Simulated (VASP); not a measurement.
# Structure of KErS₂

KErS₂, trigonal, space group R3̄m (No. 166), with a = 3.916 Å and c = 21.380 Å. Cell and atoms were relaxed with LDA in VASP.

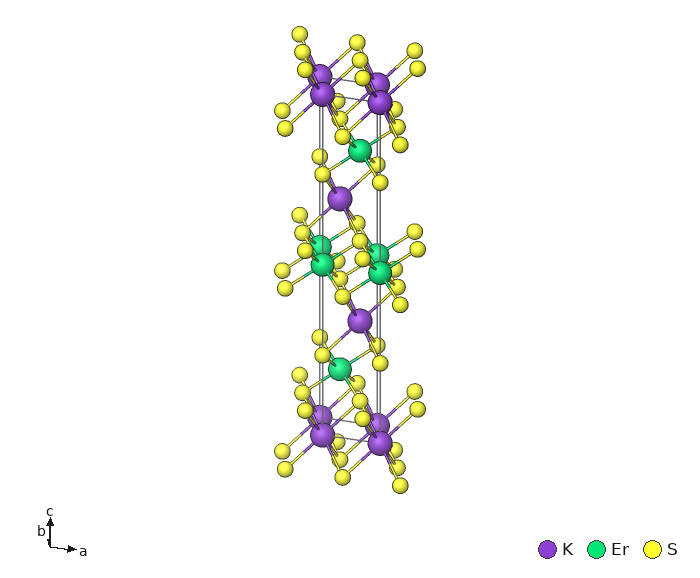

Thin lines mark the conventional cell. Atoms beyond the cell are drawn where they complete the neighbours of those inside.

Each K has six S neighbours, 3.09 Å away. Each Er has six S neighbours, 2.69 Å away, at the corners of an octahedron. The ErS₆ octahedra share edges with one another. Each S is bound to three Er and three K. The bonds link all atoms into one three-dimensional net.

The conventional cell holds 3 formula units in 283.9 Å³, which makes a density of 4.75 g/cm³.

Measured cost: 2.3 min on 8 MPI ranks of Intel Xeon Platinum 8375C at 2.90GHz (Ice Lake), shared host (VASP, cell relaxation, LDA, spin-polarised, KErS2, 4 atoms, k-mesh 6×6×6, cutoff 450 eV).
